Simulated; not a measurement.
# Si7Ge: rattled cells

Aim: for Si7Ge, compute energies and forces of randomly disturbed cells.

Computed with an electronic-structure code (DFT PBEsol, scalar-relativistic, plane waves, PAW, unless a step's input says otherwise).

## Step 1: The structure to begin with

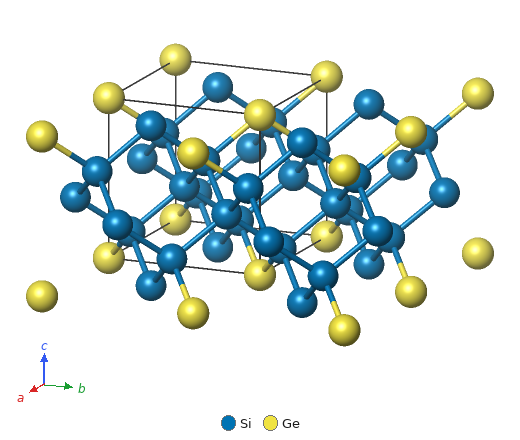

Start, viewed slightly off an axis; silicon blue, germanium yellow. 2×2×1 cells are drawn. Atoms on the faces are drawn again on the opposite ones.

As a file:

```cif
data_structure
_symmetry_space_group_name_H-M 'P-43m'
_symmetry_Int_Tables_number 215
_cell_length_a 5.4654
_cell_length_b 5.4654
_cell_length_c 5.4654
_cell_angle_alpha 90.000
_cell_angle_beta 90.000
_cell_angle_gamma 90.000
_cell_volume 163.25
loop_
_atom_site_label
_atom_site_type_symbol
_atom_site_symmetry_multiplicity
_atom_site_Wyckoff_symbol
_atom_site_fract_x
_atom_site_fract_y
_atom_site_fract_z
_atom_site_occupancy
Si1 Si 4 e 0.25262 0.25262 0.25262 1
Si2 Si 3 c 0.00000 0.50000 0.50000 1
Ge1 Ge 1 a 0.00000 0.00000 0.00000 1
```

It goes back to an entry of the Materials Project, which need not be the stable form.

The cell is taken as given, not relaxed at this level.

## Step 2: Zero of energy

The reference gives a free energy of -8603.9047 eV, pressure -0.31 GPa, largest force 0.003 eV/Å and gap on the mesh 0.28 eV. It was computed beforehand with the settings of the runs below.

## Step 3: Setting up rattled cells

All atoms are moved at random with no net shift, in some cells together with a random strain.

## Step 4: Point rms move = 0.267 Å

The input, input.yaml:

```yaml
crystal:
  lattice:
    - [5.5217677192, -0.0420485419, 0.040964185]
    - [-0.0420485419, 5.3426999678, -0.1103554168]
    - [0.040964185, -0.1103554168, 5.7380294476]
  atoms:
    - { symbol: Si, position: [0.2471576485, 0.243369101, 0.2596761401] }
    - { symbol: Si, position: [0.0036253273, 0.490747483, 0.5275916196] }
    - { symbol: Si, position: [0.5322661545, 0.5135772221, 0.074480209] }
    - { symbol: Si, position: [0.5015370244, 0.0352495469, 0.4895322447] }
    - { symbol: Si, position: [0.7375900158, 0.2820182831, 0.7491502206] }
    - { symbol: Si, position: [0.7464549489, 0.6957837172, 0.2149339898] }
    - { symbol: Si, position: [0.252544491, 0.7709587822, 0.7369018251] }
    - { symbol: Ge, position: [-0.0211756104, -0.0317041355, -0.052266249] }
basis:
  ecutwfc: 420
kpoints:
  mp_grid: { grid: [6, 6, 6] }
hamiltonian:
  xc: pbesol
scf:
  occupations: { method: gaussian, width: 0.03 }
output:
  forces: true
  stress: true
  eigenvalues: true
```

Command:

```sh
$ dft run input.yaml --threads 2 --pin off --max-ram 5120MiB --backend cpu --events-out ev --progress --plain --runs-dir out
```

What it wrote, cut to the lines that bear on the results:

```text
Warning: RAYON_NUM_THREADS=2 ignored (pool sized by the plan → 2); use --threads N
[...]
Pseudopotentials: kind: paw
Pseudopotential: Si, paw, valence charge 4, recommended cutoff 420 eV (normal), Si.paw
Pseudopotential: Ge, paw, valence charge 14, recommended cutoff 420 eV (normal), Ge.paw
Functional definition: PBEsol
[...]
Crystal: 8 atoms, lattice volume = 169.192 Å³
Basis set: ecut = 420 eV, 3299 PW (Γ), exchange–correlation on 80×72×80 points (8 copies of the dense FFT grid, shifted against one another)
Bands: 29, of which v1, the nominal top of the filled ones, is band 21 counted from 1 (20 counted from 0)
Symmetry: 1 space group operations
Space group: P1 (ITA 1), of the structure as read, at distance tolerance 5.5e-5 Å
k-points: 112 of 216 (time reversal used)
[...]
SCF iter   1: F=—  HF=-8597.501388 eV  |F-HF|=—  |Δ(HF+E_count)|=         —  Δρ=3.07e-3  dr2=3.41e-2  ethr=1.77e-3  ⟨swp⟩=7.4  Hψ=17632  notcnv=0  defer=22
[...]
SCF iter   8: F=-8597.496405 eV  HF=-8597.496405 eV  |F-HF|=1.55e-9  |Δ(HF+E_count)|=   2.24e-8  Δρ=1.61e-6  dr2=8.92e-9  ethr=2.38e-10  ⟨swp⟩=9.9  Hψ=14571  notcnv=0
[...]
SCF converged after 8 iterations
Free energy (F): -8597.496405 eV
[...]
E sigma→0 (E₀):  -8597.496157 eV
Entropy (-TS):   -0.000496 eV (-0.062 meV/atom)
Fermi energy:    6.151247 eV
[...]
--- Forces (eV/Å), atoms counted from 1 ---
  atom   1  Si    -1.07236940    -0.00991778    -0.87105522
  atom   2  Si     0.59205095     0.79034488    -1.70173015
  atom   3  Si   -14.70398153   -11.16542608   -10.98089665
  atom   4  Si     0.43187802    -1.72971025     0.17330527
  atom   5  Si    -0.70202270    -0.87012767     1.17485672
  atom   6  Si    14.04808554    12.39533844    10.66249826
  atom   7  Si     2.45155535    -1.30142109    -0.80136710
  atom   8  Ge    -1.04519883     1.89092130     2.34438000
[...]
--- Stress (GPa, compression-positive) ---
       14.140474      12.136751       7.665775
       12.136751       8.231038       9.740856
        7.665775       9.740856       0.409593
  P = ⅓ Tr σ = 7.5937 GPa (75.937 kbar)
--- Band table (eV; the first three rows and the last of 112) ---
  k-point 0: bands = ["-18.3223", "-18.2998", "-18.2865", "-18.2773", "-18.2696", "-6.0771", "-3.5453", "-2.6921", "-1.9767", "-1.5786", "-1.0891", "-0.5125", "2.6485", "2.8384", "2.9823", "3.2249", "3.3201", "3.6005", "5.5010", "5.8307", "6.0418", "6.1712", "6.5805", "6.6901", "6.8873", [...]
[...]
```

Wall time 30 s (2 threads of Arm Neoverse V1, shared host); peak memory 0.67 GiB.

## Step 5: At rms move = 0.548 Å

The input, input.yaml:

```yaml
crystal:
  lattice:
    - [5.5001460474, 0.0331820432, 0.0500299771]
    - [0.0331820432, 5.3974022453, -0.0038654513]
    - [0.0500299771, -0.0038654513, 5.4699874305]
  atoms:
    - { symbol: Si, position: [0.2148977308, 0.266747422, 0.1440250197] }
    - { symbol: Si, position: [0.0342719828, 0.4117633546, 0.5178397858] }
    - { symbol: Si, position: [0.5476311134, 0.395656103, 0.0366276239] }
    - { symbol: Si, position: [0.4870973651, 0.1025866562, 0.4831682743] }
    - { symbol: Si, position: [0.705171046, 0.2123307058, 0.7161872155] }
    - { symbol: Si, position: [0.7194789366, 0.7656697059, 0.3297187353] }
    - { symbol: Si, position: [0.3351356783, 0.7890991402, 0.8189824301] }
    - { symbol: Ge, position: [-0.043683853, 0.0561469123, -0.0465490845] }
basis:
  ecutwfc: 420
kpoints:
  mp_grid: { grid: [6, 6, 6] }
hamiltonian:
  xc: pbesol
scf:
  occupations: { method: gaussian, width: 0.03 }
output:
  forces: true
  stress: true
  eigenvalues: true
```

Command:

```sh
$ dft run input.yaml --threads 2 --pin off --max-ram 5120MiB --backend cpu --events-out ev --progress --plain --runs-dir out
```

What it wrote, cut to the lines that bear on the results:

```text
Warning: RAYON_NUM_THREADS=2 ignored (pool sized by the plan → 2); use --threads N
[...]
[... 4 set-up lines as earlier in the session ...]
[...]
Crystal: 8 atoms, lattice volume = 162.365 Å³
Basis set: ecut = 420 eV, 3165 PW (Γ), exchange–correlation on 80×80×80 points (8 copies of the dense FFT grid, shifted against one another)
Bands: 29, of which v1, the nominal top of the filled ones, is band 21 counted from 1 (20 counted from 0)
[... 2 set-up lines as earlier in the session ...]
k-points: 112 of 216 (time reversal used)
[...]
SCF converged after 8 iterations
Free energy (F): -8595.347018 eV
[...]
E sigma→0 (E₀):  -8595.346330 eV
Entropy (-TS):   -0.001376 eV (-0.172 meV/atom)
Fermi energy:    6.554863 eV
[...]
--- Forces (eV/Å), atoms counted from 1 ---
  atom   1  Si    -1.74225614     0.40711564     3.43315750
  atom   2  Si     0.54185539     2.15557660     0.04866905
  atom   3  Si     2.77937114     4.46565673     0.91940120
  atom   4  Si    -7.73269858    -4.41873302    -7.01468372
  atom   5  Si     4.83758747     4.30227227     2.76605218
  atom   6  Si     1.04302235    -1.03653938    -1.08742425
  atom   7  Si    -0.59967349    -0.44532080    -0.85386041
  atom   8  Ge     0.87280929    -5.43001675     1.78870679
[...]
--- Stress (GPa, compression-positive) ---
       17.829437       6.837169      10.732356
        6.837169      -0.475048       5.510676
       10.732356       5.510675      11.592654
  P = ⅓ Tr σ = 9.6490 GPa (96.490 kbar)
--- Band table (eV; the first three rows and the last of 112) ---
[... band rows left out ...]
[...]
```

Run time: 30 s. Hardware: 2 threads of Arm Neoverse V1, shared host; peak memory 0.65 GiB.

## Step 6: At rms move = 0.150 Å

The input, input.yaml:

```yaml
crystal:
  lattice:
    - [5.46539507, 0.0, 0.0]
    - [0.0, 5.46539507, 0.0]
    - [0.0, 0.0, 5.46539507]
  atoms:
    - { symbol: Si, position: [0.258024873, 0.262200057, 0.2258101214] }
    - { symbol: Si, position: [0.0011266621, 0.4889102031, 0.5038533157] }
    - { symbol: Si, position: [0.512314746, 0.523787355, -0.0006367324] }
    - { symbol: Si, position: [0.5139505105, -0.0017819069, 0.4835519142] }
    - { symbol: Si, position: [0.7674874321, 0.2737354546, 0.7445569737] }
    - { symbol: Si, position: [0.7274231077, 0.7374655631, 0.2461433072] }
    - { symbol: Si, position: [0.2355172158, 0.7255330309, 0.764740172] }
    - { symbol: Ge, position: [-0.0158445473, -0.0098497568, 0.0319809283] }
basis:
  ecutwfc: 420
kpoints:
  mp_grid: { grid: [6, 6, 6] }
hamiltonian:
  xc: pbesol
scf:
  occupations: { method: gaussian, width: 0.03 }
output:
  forces: true
  stress: true
  eigenvalues: true
  write_density: true
  write_potential: true
  elf: true
  volumetric_format: npy
```

Command:

```sh
$ dft run input.yaml --threads 2 --pin off --max-ram 5120MiB --backend cpu --events-out ev --progress --plain --runs-dir out
```

What it wrote, cut to the lines that bear on the results:

```text
[...]
SCF converged after 7 iterations
Free energy (F): -8602.637566 eV
[...]
E sigma→0 (E₀):  -8602.637532 eV
Entropy (-TS):   -0.000067 eV (-0.008 meV/atom)
Fermi energy:    6.594928 eV
[...]
--- Forces (eV/Å), atoms counted from 1 ---
  atom   1  Si     0.33157839    -0.55830646     1.40991908
  atom   2  Si     0.96797150     0.93123529    -1.78772422
  atom   3  Si    -1.15901204    -2.29749214    -1.81735537
  atom   4  Si    -1.51729005     0.91895171     1.56240983
  atom   5  Si    -1.59198794    -2.30040555     1.07392913
  atom   6  Si     1.92148914     0.49574831     2.37015479
  atom   7  Si     0.35727304     2.10479381    -0.94203944
  atom   8  Ge     0.68998339     0.70547563    -1.86929261
[...]
--- Stress (GPa, compression-positive) ---
        1.860148       2.979952       0.065492
        2.979952       1.193546       1.127334
        0.065492       1.127334       1.718248
  P = ⅓ Tr σ = 1.5906 GPa (15.906 kbar)
--- Band table (eV; the first three rows and the last of 112) ---
  k-point 0: bands = ["-17.7805", "-17.7752", "-17.7704", "-17.7537", "-17.7475", "-5.7479", "-2.2176", "-2.0877", "-1.6354", "-1.3466", "-1.0958", "-0.8530", "3.2517", "3.3806", "3.4718", "3.5635", "3.6643", "3.7728", "6.1568", "6.3251", "6.5654", "6.6246", "6.8661", "6.9716", "7.0499", [...]
[...]
```

It took 40 s on 2 threads of Arm Neoverse V1, shared host; peak memory 0.66 GiB.

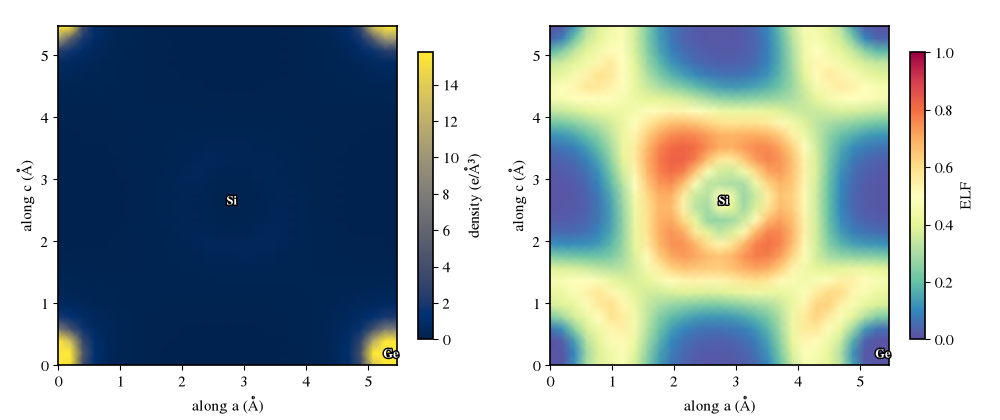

Density (left) and ELF (right) in a lattice plane of the grid's cell (edges 5.47 and 5.47 Å, at 0.990 of the third edge), which holds Si and Ge. Only atoms in the plane are labelled; the density scale stops at 15.77 e/Å³. Both are smooth fields of the valence electrons: close to the nuclei they are not physical.

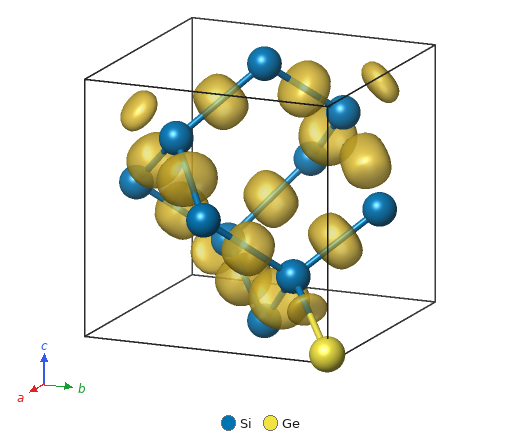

Surface of ELF = 0.85, drawn in one cell.

The highest ELF values outside the cores: 0.96 on the Si–Si line, 1.0 Å from Si; 0.92 on the Si–Ge line, 1.0 Å from Si.

## Step 7: Point rms move = 0.075 Å

The input, input.yaml:

```yaml
crystal:
  lattice:
    - [5.7238582887, 0.2332831899, 0.1637164121]
    - [0.2332831899, 5.7235105011, -0.0836445788]
    - [0.1637164121, -0.0836445788, 5.6445532123]
  atoms:
    - { symbol: Si, position: [0.2404387673, 0.2403488783, 0.2444290271] }
    - { symbol: Si, position: [-0.0033995811, 0.4966805973, 0.4933429342] }
    - { symbol: Si, position: [0.492432824, 0.5007831619, 0.003319673] }
    - { symbol: Si, position: [0.5058476353, -0.0065062172, 0.5172039494] }
    - { symbol: Si, position: [0.744312445, 0.2545438433, 0.7561169442] }
    - { symbol: Si, position: [0.7512197248, 0.7572960311, 0.2564090647] }
    - { symbol: Si, position: [0.2574170555, 0.7486607119, 0.7368277384] }
    - { symbol: Ge, position: [0.0117311293, 0.0081929934, -0.007649331] }
basis:
  ecutwfc: 420
kpoints:
  mp_grid: { grid: [6, 6, 6] }
hamiltonian:
  xc: pbesol
scf:
  occupations: { method: gaussian, width: 0.03 }
output:
  forces: true
  stress: true
  eigenvalues: true
```

Command:

```sh
$ dft run input.yaml --threads 2 --pin off --max-ram 5120MiB --backend cpu --events-out ev --progress --plain --runs-dir out
```

What it wrote, cut to the lines that bear on the results:

```text
Warning: RAYON_NUM_THREADS=2 ignored (pool sized by the plan → 2); use --threads N
[...]
[... 4 set-up lines as earlier in the session ...]
[...]
Crystal: 8 atoms, lattice volume = 184.412 Å³
Basis set: ecut = 420 eV, 3605 PW (Γ), exchange–correlation on 80×80×80 points (8 copies of the dense FFT grid, shifted against one another)
Bands: 29, of which v1, the nominal top of the filled ones, is band 21 counted from 1 (20 counted from 0)
[... 1 set-up line as earlier in the session ...]
Space group: P1 (ITA 1), of the structure as read, at distance tolerance 5.7e-5 Å
k-points: 112 of 216 (time reversal used)
[...]
SCF converged after 8 iterations
Free energy (F): -8602.593585 eV
[...]
E sigma→0 (E₀):  -8602.593515 eV
Entropy (-TS):   -0.000140 eV (-0.017 meV/atom)
Fermi energy:    5.375030 eV
[...]
--- Forces (eV/Å), atoms counted from 1 ---
  atom   1  Si     1.22403645     0.12891042     0.27908228
  atom   2  Si    -0.31545766     0.41932416     0.55609182
  atom   3  Si    -0.26786161     0.51160460     0.59675163
  atom   4  Si    -0.48524585     0.95505331    -0.34282535
  atom   5  Si     0.43436821    -0.17027413    -0.67754771
  atom   6  Si     0.31181445    -0.68111336    -0.79748152
  atom   7  Si     0.03920570    -0.91132625    -0.02630821
  atom   8  Ge    -0.94085924    -0.25218010     0.41223323
[...]
--- Stress (GPa, compression-positive) ---
       -7.820497      -5.512692      -4.334393
       -5.512692      -7.878304       3.039095
       -4.334393       3.039095      -6.931065
  P = ⅓ Tr σ = -7.5433 GPa (-75.433 kbar)
--- Band table (eV; the first three rows and the last of 112) ---
[... band rows left out ...]
[...]
```

Wall time 32 s (2 threads of Arm Neoverse V1, shared host); peak memory 0.7 GiB.

## Step 8: Variant: xc rpbe

Edit input.yaml of step 7 so:

```diff
@@ -19,3 +19,3 @@
 hamiltonian:
-  xc: pbesol
+  xc: rpbe
 scf:
@@ -24,3 +24,3 @@
   forces: true
+  eigenvalues: true
   stress: true
-  eigenvalues: true
```

Command:

```sh
$ dft run input.yaml --threads 2 --pin off --max-ram 5120MiB --backend cpu --events-out ev --progress --plain --runs-dir out
```

What it wrote, cut to the lines that bear on the results:

```text
Warning: RAYON_NUM_THREADS=2 ignored (pool sized by the plan → 2); use --threads N
[...]
[... 3 set-up lines as earlier in the session ...]
Functional definition: RPBE
[...]
Crystal: 8 atoms, lattice volume = 184.412 Å³
Basis set: ecut = 420 eV, 3605 PW (Γ), exchange–correlation on 80×80×80 points (8 copies of the dense FFT grid, shifted against one another)
Bands: 29, of which v1, the nominal top of the filled ones, is band 21 counted from 1 (20 counted from 0)
[... 2 set-up lines as earlier in the session ...]
k-points: 112 of 216 (time reversal used)
[...]
SCF converged after 7 iterations
Free energy (F): -8771.991551 eV
[...]
E sigma→0 (E₀):  -8771.991551 eV
Entropy (-TS):   -0.000000 eV (-0.000 meV/atom)
Fermi energy:    5.591063 eV
[...]
--- Forces (eV/Å), atoms counted from 1 ---
  atom   1  Si     1.31750531     0.16769708     0.33119120
  atom   2  Si    -0.32440161     0.44182270     0.58961423
  atom   3  Si    -0.27329997     0.53735491     0.62563109
  atom   4  Si    -0.50716334     1.00181649    -0.36223930
  atom   5  Si     0.41781984    -0.15144347    -0.74446050
  atom   6  Si     0.29532481    -0.73959385    -0.81351452
  atom   7  Si     0.07364241    -0.99499832    -0.07070350
  atom   8  Ge    -0.99943361    -0.26263944     0.44450573
[...]
--- Stress (GPa, compression-positive) ---
       -4.844096      -5.793827      -4.533305
       -5.793827      -4.894868       3.194301
       -4.533305       3.194301      -3.906085
  P = ⅓ Tr σ = -4.5483 GPa (-45.483 kbar)
--- Band table (eV; the first three rows and the last of 112) ---
[... band rows left out ...]
[...]
```

Wall time 31 s (2 threads of Arm Neoverse V1, shared host); peak memory 0.7 GiB.

| run | ending | energy change | pressure (GPa) | gap (eV) | force (eV/Å) | cycles | time |
| --- | --- | --- | --- | --- | --- | --- | --- |
| step 7 | converged | - | -7.5 | 0.02 | 1.26 | 8 | 32 s |
| variant | converged | not comparable | -4.5 | 0.16 | 1.37 | 7 | 31 s |

A change of functional puts the total energy on another scale; the pressure goes from -7.5 to -4.5 GPa, the gap on the mesh goes from 0.02 to 0.16 eV and the largest force goes from 1.26 to 1.37 eV/Å. At this fixed cell a higher pressure means that this functional prefers a larger volume than the reference.

## Step 9: rms move = 0.045 Å

The input, input.yaml:

```yaml
crystal:
  lattice:
    - [5.46539507, 0.0, 0.0]
    - [0.0, 5.46539507, 0.0]
    - [0.0, 0.0, 5.46539507]
  atoms:
    - { symbol: Si, position: [0.2506109994, 0.2525677113, 0.2522915577] }
    - { symbol: Si, position: [-0.0028632837, 0.5038138291, 0.4952971479] }
    - { symbol: Si, position: [0.5108550583, 0.4923162859, -0.0039640004] }
    - { symbol: Si, position: [0.4886582621, 0.0009846507, 0.5040180515] }
    - { symbol: Si, position: [0.739595075, 0.2569731401, 0.750855184] }
    - { symbol: Si, position: [0.7509840656, 0.7447694523, 0.2531237476] }
    - { symbol: Si, position: [0.2577048457, 0.7473194072, 0.7465849762] }
    - { symbol: Ge, position: [0.0044549775, 0.0012555233, 0.0017933355] }
basis:
  ecutwfc: 420
kpoints:
  mp_grid: { grid: [6, 6, 6] }
hamiltonian:
  xc: pbesol
scf:
  occupations: { method: gaussian, width: 0.03 }
output:
  forces: true
  stress: true
  eigenvalues: true
```

Command:

```sh
$ dft run input.yaml --threads 2 --pin off --max-ram 5120MiB --backend cpu --events-out ev --progress --plain --runs-dir out
```

What it wrote, cut to the lines that bear on the results:

```text
Warning: RAYON_NUM_THREADS=2 ignored (pool sized by the plan → 2); use --threads N
[...]
[... 4 set-up lines as earlier in the session ...]
[...]
Crystal: 8 atoms, lattice volume = 163.254 Å³
Basis set: ecut = 420 eV, 3191 PW (Γ), exchange–correlation on 80×80×80 points (8 copies of the dense FFT grid, shifted against one another)
Bands: 29, of which v1, the nominal top of the filled ones, is band 21 counted from 1 (20 counted from 0)
[... 2 set-up lines as earlier in the session ...]
k-points: 112 of 216 (time reversal used)
[...]
SCF converged after 7 iterations
Free energy (F): -8603.752530 eV
[...]
E sigma→0 (E₀):  -8603.752530 eV
Fermi energy:    6.583613 eV
[...]
--- Forces (eV/Å), atoms counted from 1 ---
  atom   1  Si     0.14274395     0.26981593    -0.05502337
  atom   2  Si     0.24024558    -0.30769084     0.57492634
  atom   3  Si    -0.94041794     0.82608920     0.77141244
  atom   4  Si     0.81893627     0.02313489    -0.40879533
  atom   5  Si     0.99768669    -0.84483417    -0.81223212
  atom   6  Si    -0.49452307     0.58471836    -0.11408707
  atom   7  Si    -0.42147996    -0.43434864     0.33935630
  atom   8  Ge    -0.34319085    -0.11688534    -0.29555614
[...]
--- Stress (GPa, compression-positive) ---
       -0.126315      -0.429055      -0.313976
       -0.429055       0.061683       0.236516
       -0.313976       0.236516       0.103017
  P = ⅓ Tr σ = 0.0128 GPa (0.128 kbar)
--- Band table (eV; the first three rows and the last of 112) ---
[... band rows left out ...]
[...]
```

Run time: 26 s. Hardware: 2 threads of Arm Neoverse V1, shared host; peak memory 0.66 GiB.

## Step 10: The scan collected

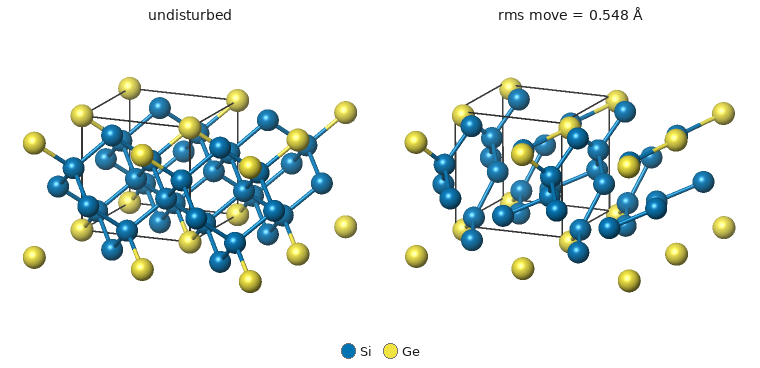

The undisturbed cell and the costliest point of the scan, at one scale, with neighbouring cells.

Collected from the runs (energy zero: the undisturbed cell):

| rms move (Å) | ΔE (meV/atom) | largest force (eV/Å) | shortest distance (Å) | pressure (GPa) | gap on the mesh (eV) |
| --- | --- | --- | --- | --- | --- |
| 0.000 | 0.0 | 0.00 | 2.36 | -0.3 | 0.28 |
| 0.045 | 19.0 | 1.54 | 2.24 | 0.0 | 0.21 |
| 0.075 | 163.9 | 1.26 | 2.31 | -7.5 | 0.02 |
| 0.150 | 158.4 | 3.15 | 2.14 | 1.6 | 0.06 |
| 0.267 | 801.0 | 21.56 | 1.71 | 7.6 | 0.00 |
| 0.548 | 1069.7 | 11.34 | 1.87 | 9.6 | 0.00 |

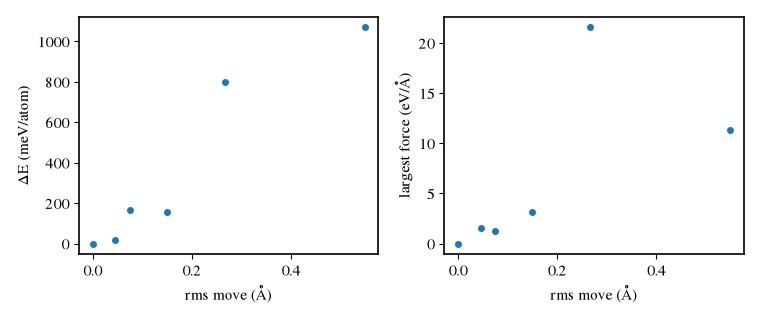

ΔE and largest force along the scan.

## Step 11: Results

| quantity | value |
| --- | --- |
| costliest cell | 1069.7 meV/atom at an rms move of 0.548 Å |
| step 8, run with xc rpbe (against step 7) | converged; the pressure goes from -7.5 to -4.5 GPa; the gap on the mesh goes from 0.02 to 0.16 eV |

In words: The cost runs from 19.0 to 1069.7 meV/atom. Energy over the square of the rms move lies between 3.6 and 29.4 eV/Å² per atom; a harmonic solid under isotropic random moves would keep it roughly constant, while strain and close contacts change it. The gap on the mesh, 0.28 eV at the start, reads zero at rms move = 0.267. Where forces pass 15 eV/Å atoms stand far too close, the PAW spheres overlap strongly and those numbers are rough.
